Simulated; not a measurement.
# BF+ (doublet): one geometry, many settings at distance B1–F2 = 1.212 Å

Aim: run BF+ (doublet) at one geometry under a spread of methods and options, and see what each costs and gives.

Method: the settings change from run to run; program: unnamed code, Gaussian basis.

30 further runs of the same task are left out: 8 for a known fault of the program, 14 that didn't finish, 8 set aside as unsound or not needed. Runs told in other sessions of the task aren't counted.

## Step 1: The geometry

The geometry derives from a PBE0/def2-TZVP stationary point (not a proven minimum). One bond is set to the value named and the two fragments are kept rigid.

2 atoms, charge 1, spin multiplicity 2.

Atoms are counted from 1 here; the program's logs count them from 0.

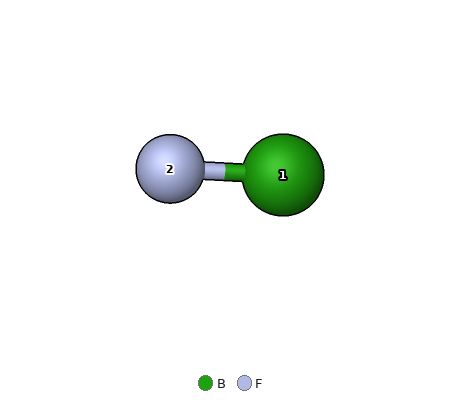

The structure; boron green, fluorine light blue; atoms are numbered from 1 in the order of the file.

## Step 2: HF (ROHF)/6-31++G**

Input file in.yaml:

```yaml
crystal:
  periodic: [false, false, false]
  atoms:
    - {symbol: B, position_ang: [0.000000, 0.000000, 0.000000]}
    - {symbol: F, position_ang: [0.000000, 0.000000, 1.212300]}
basis:
  gaussian: {orbitals: "6-31++G**", point_charges: [{charge: -1.00, position_ang: [4.355, -0.179, 0.377]}]}
total_charge: 1
magnetization: {spin_polarized: false, initial_magnetization: 1}
hamiltonian: {xc: hf}
output: {forces: true, orbitals: {seedname: orbitals}}
```

Launch:

```console
dft run in.yaml --threads 1 --pin off --events-out ev --progress --plain --max-ram 2393MiB
```

Output:

```text
Functional definition: HF
  name "HF"
  cite "Fock, Z. Phys. 61, 126 (1930) doi:10.1007/BF01340294"
  parent pbe
  exchange = exact_x
  correlation = 0
315 factors; integrals over basis functions are off by at most 9.6e-4 eV
mean field evaluation 1: about -3363.0047 eV, gradient 6.6e1 eV
mean field evaluation 2: about -3363.0080 eV, gradient 6.6e1 eV
mean field evaluation 4: about -3370.6678 eV, gradient 2.8e0 eV
mean field evaluation 8: about -3370.7177 eV, gradient 8.0e-2 eV
mean field evaluation 16: about -3362.9895 eV, gradient 1.6e0 eV
mean field -3370.71769833 eV, -123.8715906592 hartree, gradient 1.7e-5 eV, S^2 0.750000; 0 other end points of the search recorded, 0 dependent functions left out
the calculation of the forces begins
reference -3370.71769833 eV, -123.8715906592 hartree; 7, 6 occupied and 31, 32 virtual orbitals, 315 factors
Total energy: -3370.71769833 eV, -123.8715906592 hartree
Atom 0 at     0.000000     0.000000     0.000000 Å, force     0.822370    -0.033801     0.435367 eV/Å
Atom 1 at     0.000000     0.000000     1.212300 Å, force    -0.040378     0.001660    -0.356432 eV/Å
Dipole moment:     0.060849    -0.002501    -0.814215 e Å
```

Run time: 0.27 s. Hardware: 1 thread of Arm Neoverse N1, shared host.

## Step 3: CCSDT on ROHF/STO-3G

Input file in.yaml:

```yaml
crystal:
  periodic: [false, false, false]
  atoms:
    - {symbol: B, position_ang: [0.000000, 0.000000, 0.000000]}
    - {symbol: F, position_ang: [0.000000, 0.000000, 1.212300]}
basis:
  gaussian: {orbitals: STO-3G}
total_charge: 1
magnetization: {spin_polarized: false, initial_magnetization: 1}
correlation: {method: ccsdt, electrons: all}
```

Same command.

Output (excerpt; [...] marks lines left out):

```text
Functional definition: HF
  name "HF"
  cite "Fock, Z. Phys. 61, 126 (1930) doi:10.1007/BF01340294"
  parent pbe
[...]
149 factors; integrals over basis functions are off by at most 3.3e-8 eV
[...]
mean field -3322.36127865 eV, -122.0945250129 hartree, gradient 8.4e-7 eV, S^2 0.750000; 0 other end points of the search recorded, 0 dependent functions left out
[...]
reference -3322.36127865 eV, -122.0945250129 hartree; 7, 6 occupied and 3, 4 virtual orbitals, 149 factors
second order -1.74477200 eV of doubles, -0.01837695 eV of singles
cycle   1  -1.68228005 eV  change    8.2e-2 eV  update   1.2e-1
[...]
cycle  14  -2.23803704 eV  change   -8.7e-7 eV  update   1.5e-6
Total energy: -3324.59931569 eV, -122.1767713572 hartree
```

Wall time 0.84 s (1 thread of Arm Neoverse N1, shared host).

From the report: correlation -2.2380 eV; T1 0.026; largest double amplitude 0.08.

## Step 4: NEVPT4(SD)(1,8)/6-31G

in.yaml: that of step 3 with these lines changed.

```diff
@@ -6,5 +6,5 @@
 basis:
-  gaussian: {orbitals: STO-3G}
+  gaussian: {orbitals: 6-31G}
 total_charge: 1
 magnetization: {spin_polarized: false, initial_magnetization: 1}
-correlation: {method: ccsdt, electrons: all}
+correlation: {method: fic_nevpt4_sd, electrons: all, active_space: {window: {electrons: 1, orbitals: 8}}}
```

The command is unchanged.

Output:

```text
Functional definition: HF
  name "HF"
  cite "Fock, Z. Phys. 61, 126 (1930) doi:10.1007/BF01340294"
  parent pbe
  exchange = exact_x
  correlation = 0
201 factors; integrals over basis functions are off by at most 1.2e-4 eV
mean field evaluation 1: about -3358.2221 eV, gradient 6.2e1 eV
mean field evaluation 2: about -3358.2315 eV, gradient 6.2e1 eV
mean field evaluation 4: about -3365.6242 eV, gradient 2.3e0 eV
mean field evaluation 8: about -3365.6684 eV, gradient 5.9e-2 eV
mean field evaluation 16: about -3358.0892 eV, gradient 4.4e-1 eV
mean field -3365.66844490 eV, -123.6860340182 hartree, gradient 2.7e-6 eV, S^2 0.750000; 3 other end points of the search recorded, 0 dependent functions left out
reference -3365.66844490 eV, -123.6860340182 hartree; 7, 6 occupied and 11, 12 virtual orbitals, 201 factors
state -3365.66844490 eV, -123.6860340182 hartree
state -3365.66844490 eV, -123.6860340182 hartree; corrected -3369.91518620 eV, -123.8420988822 hartree
WARN: 7 active orbitals are nearly empty or full. The corrections depend on them more than the energy does, and are more stable in an active space without them
Total energy: -3369.91518620 eV, -123.8420988822 hartree
```

Run time: 1.5 s. Hardware: 1 thread of Arm Neoverse N1, shared host.

From the report: 4 determinants; active occupations 1.00, 0.00, 0.00, 0.00, 0.00, 0.00, 0.00, 0.00. The report marks this result as in doubt.

## Step 5: BCCD on ROHF/6-31G

in.yaml: that of step 4 with these lines changed.

```diff
@@ -9,2 +9,3 @@
 magnetization: {spin_polarized: false, initial_magnetization: 1}
-correlation: {method: fic_nevpt4_sd, electrons: all, active_space: {window: {electrons: 1, orbitals: 8}}}
+correlation: {method: bccd, electrons: all}
+output: {forces: true}
```

Launched as before.

Output (excerpt; [...] marks lines left out):

```text
Functional definition: HF
  name "HF"
  cite "Fock, Z. Phys. 61, 126 (1930) doi:10.1007/BF01340294"
  parent pbe
[...]
201 factors; integrals over basis functions are off by at most 1.2e-4 eV
[...]
mean field -3365.66844490 eV, -123.6860340182 hartree, gradient 2.7e-6 eV, S^2 0.750000; 3 other end points of the search recorded, 0 dependent functions left out
[...]
reference -3365.66844490 eV, -123.6860340182 hartree; 7, 6 occupied and 11, 12 virtual orbitals, 201 factors
second order -4.26901538 eV of doubles, -0.01252769 eV of singles
cycle   1  -3.99243564 eV  change    2.9e-1 eV  update   8.9e-2
[...]
cycle  12  -4.24066454 eV  change   -1.3e-7 eV  update   1.0e-6
[...]
Total energy: -3369.90910944 eV, -123.8418755656 hartree
Atom 0 at     0.000000     0.000000     0.000000 Å, force    -0.000000    -0.000000    -3.941186 eV/Å
Atom 1 at     0.000000     0.000000     1.212300 Å, force    -0.000000     0.000000     3.941186 eV/Å
Dipole moment:    -0.000000    -0.000000    -0.773556 e Å
```

Wall time 0.84 s (1 thread of Arm Neoverse N1, shared host).

From the report: correlation -4.2407 eV; largest double amplitude 0.04.

## Step 6: MP2 on ROHF/6-31G*

Input file in.yaml:

```yaml
crystal:
  periodic: [false, false, false]
  atoms:
    - {symbol: B, position_ang: [0.000000, 0.000000, 0.000000]}
    - {symbol: F, position_ang: [0.000000, 0.000000, 1.212300]}
basis:
  gaussian: {orbitals: "6-31G*", fitting: {mean_field: def2-universal-jkfit}}
total_charge: 1
magnetization: {spin_polarized: false, initial_magnetization: 1}
correlation: {method: mp2, electrons: all}
output: {forces: true}
```

Launched as before.

Output (excerpt; [...] marks lines left out):

```text
Functional definition: HF
  name "HF"
  cite "Fock, Z. Phys. 61, 126 (1930) doi:10.1007/BF01340294"
  parent pbe
[...]
152 factors; integrals over basis functions are off by at most 7.6e-2 eV
[...]
mean field -3367.34903983 eV, -123.7477947427 hartree, gradient 1.3e-6 eV, S^2 0.750000; 0 other end points of the search recorded, 0 dependent functions left out
reference -3367.34903983 eV, -123.7477947427 hartree; 7, 6 occupied and 23, 24 virtual orbitals, 152 factors
second order -5.80331042 eV of doubles, -0.01036406 eV of singles
[...]
Total energy: -3373.16271432 eV, -123.9614433394 hartree
Atom 0 at     0.000000     0.000000     0.000000 Å, force     0.000000    -0.000000    -1.088563 eV/Å
Atom 1 at     0.000000     0.000000     1.212300 Å, force    -0.000000     0.000000     1.088563 eV/Å
Dipole moment:    -0.000000     0.000000    -0.698751 e Å
```

Run time: 0.21 s. Hardware: 1 thread of Arm Neoverse N1, shared host.

## Step 7: HF (UHF)/6-31++G**

Input file in.yaml:

```yaml
crystal:
  periodic: [false, false, false]
  atoms:
    - {symbol: B, position_ang: [0.000000, 0.000000, 0.000000]}
    - {symbol: F, position_ang: [0.000000, 0.000000, 1.212300]}
basis:
  gaussian: {orbitals: "6-31++G**"}
total_charge: 1
magnetization: {spin_polarized: true, initial_magnetization: 1}
hamiltonian: {xc: hf}
output: {orbitals: {seedname: orbitals}}
```

Launched as before.

Output:

```text
Functional definition: HF
  name "HF"
  cite "Fock, Z. Phys. 61, 126 (1930) doi:10.1007/BF01340294"
  parent pbe
  exchange = exact_x
  correlation = 0
403 factors; their error is unknown
mean field evaluation 1: about -3359.5497 eV, gradient 4.8e1 eV
mean field evaluation 2: about -3363.1652 eV, gradient 3.8e1 eV
mean field evaluation 4: about -3367.3304 eV, gradient 8.9e-1 eV
mean field evaluation 8: about -3367.3417 eV, gradient 4.2e-2 eV
mean field evaluation 16: about -3359.7176 eV, gradient 1.0e0 eV
mean field -3367.40477186 eV, -123.7498428569 hartree, gradient 8.6e-6 eV, S^2 0.753476; 0 other end points of the search recorded, 0 dependent functions left out
reference -3367.40477186 eV, -123.7498428569 hartree; 7, 6 occupied and 31, 32 virtual orbitals, 403 factors
Total energy: -3367.40477186 eV, -123.7498428569 hartree
```

Run time: 0.18 s. Hardware: 1 thread of Arm Neoverse N1, shared host.

From the report: ⟨S²⟩ of the determinant 0.753 (pure doublet: 0.75).

## Step 8: HF (UHF)/6-31G

in.yaml: that of step 7 with these lines changed.

```diff
@@ -6,3 +6,3 @@
 basis:
-  gaussian: {orbitals: "6-31++G**"}
+  gaussian: {orbitals: 6-31G}
 total_charge: 1
@@ -10,2 +10,4 @@
 hamiltonian: {xc: hf}
+accuracy: high
+scf: {lower_state_search: off}
 output: {orbitals: {seedname: orbitals}}
```

The command is unchanged.

Output:

```text
Functional definition: HF
  name "HF"
  cite "Fock, Z. Phys. 61, 126 (1930) doi:10.1007/BF01340294"
  parent pbe
  exchange = exact_x
  correlation = 0
these checks for a lower state are left out or cut short: stability, starts, cluster_reference, orbital_swaps, neighbouring_geometries, increment
354 factors; integrals over basis functions are off by at most 2.9e-9 eV
mean field evaluation 1: about -3358.1735 eV, gradient 4.5e1 eV
mean field evaluation 2: about -3358.1843 eV, gradient 4.5e1 eV
mean field evaluation 4: about -3365.6083 eV, gradient 2.5e0 eV
mean field evaluation 8: about -3365.6966 eV, gradient 1.8e-1 eV
mean field evaluation 16: about -3365.6971 eV, gradient 3.0e-8 eV
mean field -3365.69707864 eV, -123.6870862886 hartree, gradient 3.0e-8 eV, S^2 0.755758; 0 other end points of the search recorded, 0 dependent functions left out
reference -3365.69707864 eV, -123.6870862886 hartree; 7, 6 occupied and 11, 12 virtual orbitals, 354 factors
Total energy: -3365.69707864 eV, -123.6870862886 hartree
Checks for a lower state left out: stability, starts, cluster_reference, orbital_swaps, neighbouring_geometries, increment
```

It took 0.15 s on 1 thread of Arm Neoverse N1, shared host.

From the report: ⟨S²⟩ of the determinant 0.756 (pure doublet: 0.75).

## Step 9: CCSD(T) on UHF/STO-3G

Input file in.yaml:

```yaml
crystal:
  periodic: [false, false, false]
  atoms:
    - {symbol: B, position_ang: [0.000000, 0.000000, 0.000000]}
    - {symbol: F, position_ang: [0.000000, 0.000000, 1.212300]}
basis:
  gaussian: {orbitals: STO-3G}
total_charge: 1
magnetization: {spin_polarized: true, initial_magnetization: 1}
correlation: {method: ccsd_t, electrons: valence}
```

Launched as before.

Output (excerpt; [...] marks lines left out):

```text
Functional definition: HF
  name "HF"
  cite "Fock, Z. Phys. 61, 126 (1930) doi:10.1007/BF01340294"
  parent pbe
[...]
134 factors; integrals over basis functions are off by at most 4.2e-5 eV
[...]
mean field -3322.41567582 eV, -122.0965240723 hartree, gradient 1.4e-6 eV, S^2 0.763919; 0 other end points of the search recorded, 0 dependent functions left out
2 core orbitals not correlated: weight in the atoms' cores, before any rotation towards them, 1.000 or more for the frozen orbitals, at most 0.000 for the correlated occupied ones
reference -3322.41567582 eV, -122.0965240723 hartree; 5, 4 occupied and 3, 4 virtual orbitals, 134 factors
second order -1.73669092 eV of doubles, -0.00000000 eV of singles
cycle   1  -1.64506763 eV  change    9.2e-2 eV  update   1.0e-1
[...]
cycle  11  -1.91471485 eV  change    9.0e-7 eV  update   3.6e-6
perturbative correction -0.23399936 eV, -0.0085993180 hartree
Total energy: -3324.56439004 eV, -122.1754878634 hartree
```

It took 0.27 s on 1 thread of Arm Neoverse N1, shared host.

From the report: ⟨S²⟩ of the determinant 0.764 (pure doublet: 0.75); correlation -2.1487 eV; T1 0.028; largest double amplitude 0.07.

## Step 10: NEVPT2(7,5)/6-31G

Input file in.yaml:

```yaml
crystal:
  periodic: [false, false, false]
  atoms:
    - {symbol: B, position_ang: [0.000000, 0.000000, 0.000000]}
    - {symbol: F, position_ang: [0.000000, 0.000000, 1.212300]}
basis:
  gaussian: {orbitals: 6-31G}
total_charge: 1
magnetization: {spin_polarized: false, initial_magnetization: 1}
correlation: {method: sc_nevpt2, electrons: outside_noble_gas, active_space: {window: {electrons: 7, orbitals: 5}}}
```

The command is unchanged.

Output:

```text
Functional definition: HF
  name "HF"
  cite "Fock, Z. Phys. 61, 126 (1930) doi:10.1007/BF01340294"
  parent pbe
  exchange = exact_x
  correlation = 0
201 factors; integrals over basis functions are off by at most 1.2e-4 eV
mean field evaluation 1: about -3358.2221 eV, gradient 6.2e1 eV
mean field evaluation 2: about -3358.2315 eV, gradient 6.2e1 eV
mean field evaluation 4: about -3365.6242 eV, gradient 2.3e0 eV
mean field evaluation 8: about -3365.6684 eV, gradient 5.9e-2 eV
mean field evaluation 16: about -3358.0892 eV, gradient 4.4e-1 eV
mean field -3365.66844490 eV, -123.6860340182 hartree, gradient 2.7e-6 eV, S^2 0.750000; 3 other end points of the search recorded, 0 dependent functions left out
reference -3365.66844490 eV, -123.6860340182 hartree; 7, 6 occupied and 11, 12 virtual orbitals, 201 factors
state -3366.14280681 eV, -123.7034664967 hartree
state -3366.14280681 eV, -123.7034664967 hartree; corrected -3369.78266807 eV, -123.8372289307 hartree
Total energy: -3369.78266807 eV, -123.8372289307 hartree
```

Wall time 0.54 s (1 thread of Arm Neoverse N1, shared host).

From the report: 50 determinants; active occupations 2.00, 2.00, 1.99, 1.00, 0.01.

## Step 11: The runs in one table

Where basis and cores are those of an earlier FCI/6-31G run (-3370.0441 eV), and the records show the same count of frozen orbitals and kind of state, the miss against it is given; a blank cell means that this couldn't be shown. † marks a result that the program doubts.

```csv
level,correlated,functions,energy (eV),from FCI (meV),time
HF (ROHF)/6-31++G** (beside a point charge),,38,-3370.7177,,0.27 s
CCSDT on ROHF/STO-3G,all,10,-3324.5993,,0.84 s
"NEVPT4(SD)(1,8)/6-31G †",all,18,-3369.9152,,1.5 s
BCCD on ROHF/6-31G,all,18,-3369.9091,,0.84 s
MP2 on ROHF/6-31G*,all,30,-3373.1627,,0.21 s
HF (UHF)/6-31++G**,,38,-3367.4048,,0.18 s
HF (UHF)/6-31G,,18,-3365.6971,4347.0,0.15 s
CCSD(T) on UHF/STO-3G,valence,10,-3324.5644,,0.27 s
"NEVPT2(7,5)/6-31G",outside noble gas,18,-3369.7827,261.4,0.54 s
```

## Step 12: Summary of results

```
quantity                           value
    runs                               9
quickest          HF (UHF)/6-31G, 0.15 s
 slowest  NEVPT4(SD)(1,8)/6-31G †, 1.5 s
```

In words: Total energies in different bases, with other cores or another treatment of relativity can't be set against each other. NEVPT4(SD)(1,8)/6-31G † took 10 times as long as HF (UHF)/6-31G; the jobs differ in more than the method. Hartree-Fock, CASSCF and CASCI lack dynamic correlation by design.
